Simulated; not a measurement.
**Single-point calculation of C₂H₉BClNSi**

C₂H₉BClNSi, SMILES BN(CC)[SiH2]Cl, computed with RKS PBE0-D4/def2-TZVPP.

The geometry comes from this level: PBE0-D4/def2-TZVP.

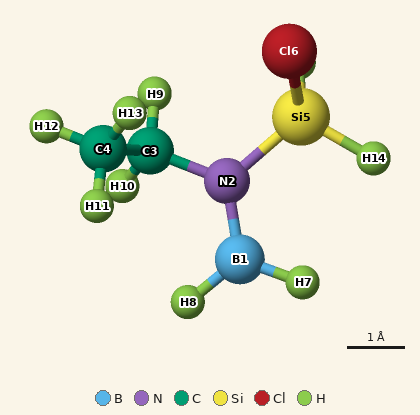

**Figure 1.** The structure (ball-and-stick view, seen at a tilt; atoms are numbered from 1 in the order of the input).

## The input
```yaml
crystal:
  periodic: [false, false, false]
  atoms:
    - {symbol: B, position_ang: [-1.142745, -1.301609, -0.659483]}
    - {symbol: N, position_ang: [-0.594277, -0.091648, -0.216727]}
    - {symbol: C, position_ang: [0.108782, -0.010414, 1.071875]}
    - {symbol: C, position_ang: [1.541098, -0.498040, 0.982281]}
    - {symbol: Si, position_ang: [-0.748936, 1.357981, -1.152274]}
    - {symbol: Cl, position_ang: [1.087151, 2.028748, -1.804043]}
    - {symbol: H, position_ang: [-1.678690, -1.347354, -1.728209]}
    - {symbol: H, position_ang: [-1.073794, -2.267698, 0.047083]}
    - {symbol: H, position_ang: [0.088214, 1.026033, 1.426879]}
    - {symbol: H, position_ang: [-0.445930, -0.604489, 1.802120]}
    - {symbol: H, position_ang: [1.567361, -1.541942, 0.661864]}
    - {symbol: H, position_ang: [2.028468, -0.427250, 1.957566]}
    - {symbol: H, position_ang: [2.114432, 0.093770, 0.266768]}
    - {symbol: H, position_ang: [-1.591241, 1.091697, -2.332451]}
    - {symbol: H, position_ang: [-1.281592, 2.441514, -0.294051]}
basis:
  gaussian: {orbitals: def2-TZVPP}
hamiltonian: {xc: pbe0, dispersion: d4}
output: {orbitals: {seedname: orbitals}}
```

Machine: 4 threads of Arm Neoverse V1, 23 GiB of memory available, shared host.

Launched with:
```bash
dft run in.yaml --threads 4 --pin off --events-out ev --progress --plain --max-ram 11315MiB
```

## The program's output
```
Functional definition: PBE0
  name "PBE0"
  cite "Adamo & Barone, J. Chem. Phys. 110, 6158 (1999) doi:10.1063/1.478522"
  cite "Perdew, Burke & Ernzerhof, Phys. Rev. Lett. 77, 3865 (1996) doi:10.1103/PhysRevLett.77.3865"
  parent pbe
  parameter a = 0.25
  parameter kappa = 0.804
  parameter beta = 0.06672455060314922
  exchange = (1 - a)*pbe_x(kappa = kappa, mu = beta*pi^2/3) + a*exact_x
  correlation = pbe_c(beta = beta)
1831 factors; their error is unknown
mean field evaluation 1: about -24770.3099 eV, gradient 6.5e1 eV
mean field evaluation 2: about -24758.9283 eV, gradient 9.3e1 eV
mean field evaluation 4: about -24779.4136 eV, gradient 5.3e0 eV
mean field evaluation 8: about -24779.4753 eV, gradient 7.6e-2 eV
mean field evaluation 16: about -24779.5124 eV, gradient 5.9e-5 eV
mean field -24779.51237323 eV, -910.6302835594 hartree, gradient 5.9e-5 eV, S^2 0.000000; 0 other end points of the search recorded, 0 dependent functions left out
reference -24779.51241257 eV, -910.6302850050 hartree; 32, 32 occupied and 302, 302 virtual orbitals, 1831 factors
Total energy: -24779.84550757 eV, -910.6425260208 hartree
```

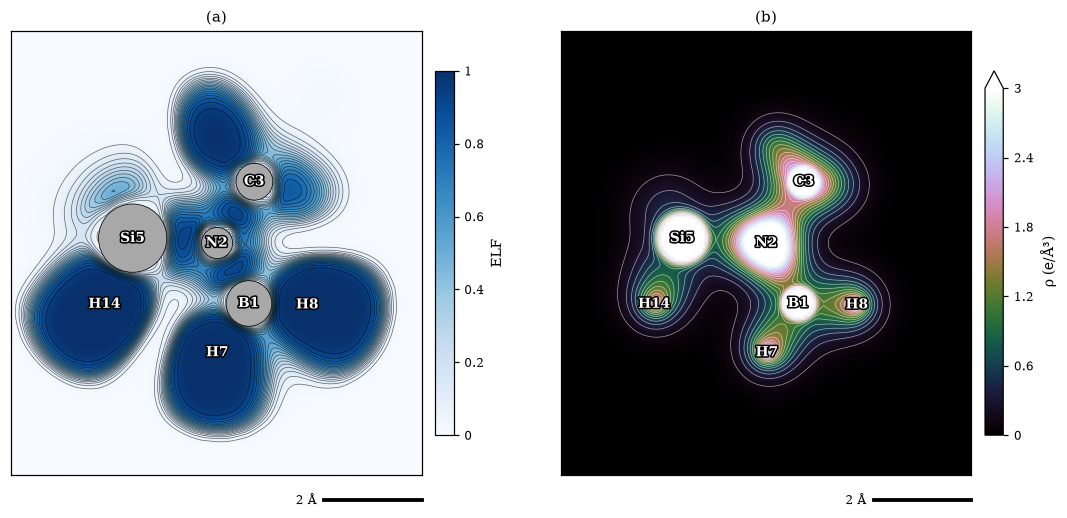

**Figure 2.** (a) electron localisation function; (b) total electron density on the plane of atoms C3, N2 and Si5. Grey discs, where drawn, cover atomic cores. B–N (1.40 Å): ρ is about 2 e/Å³ halfway; the ELF peaks at about 0.90 between the atoms, which marks a shared but strongly polarised pair.

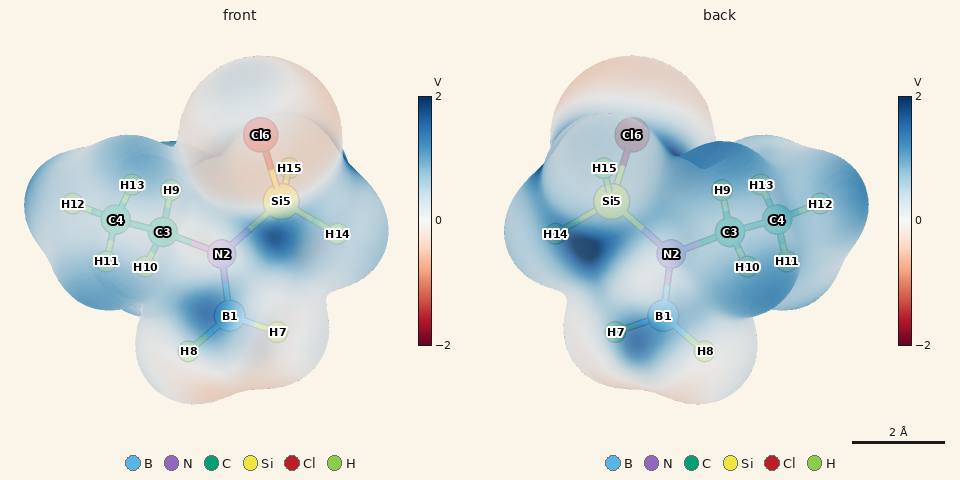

**Figure 3.** The molecular electrostatic potential painted on the density surface at 0.004 e/bohr³, seen face on and from behind; red is negative and blue positive.

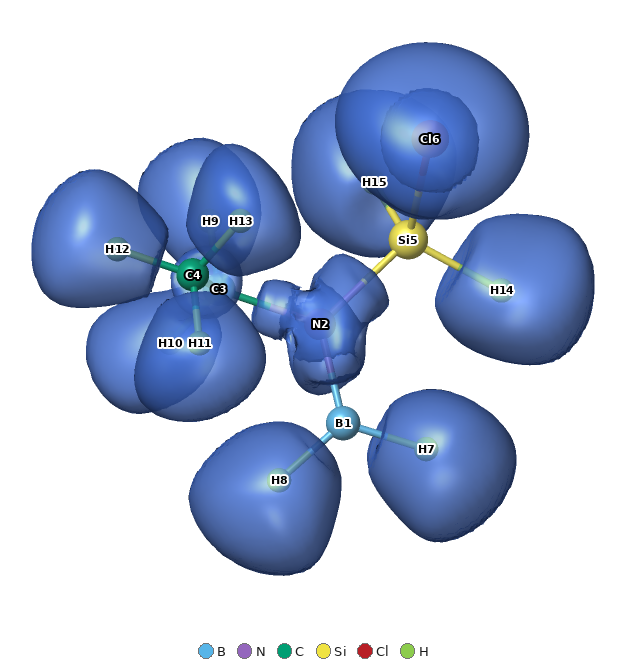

**Figure 4.** Isosurface of the electron localisation function at 0.75 (blue), seen at a tilt. Core shells and regions of very low density are left out.

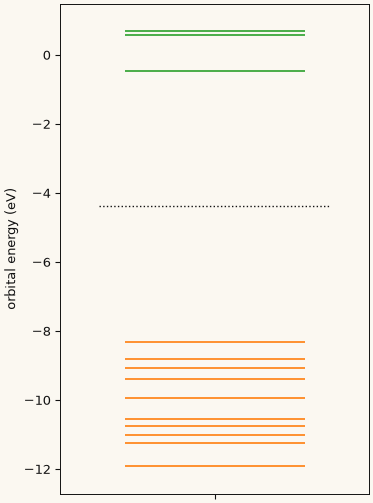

**Figure 5.** Orbital energies near the frontier; the dotted line parts filled from empty levels, and levels within 0.02 eV of each other stand side by side. Highest filled −8.31 eV, lowest empty −0.46 eV, 7.85 eV apart.

## Summary

| quantity | value |
| --- | --- |
| outcome | converged |
| total energy | −24779.8455 eV |
| mean-field energy | −24779.5124 eV |
| dispersion energy | −0.3331 eV |
| SCF solution under orbital rotations | stable |
| HOMO | −8.31 eV |
| LUMO | −0.46 eV |
| wall time | 6 s (CPU time 23 s) |
| peak memory | 1.2 GiB |
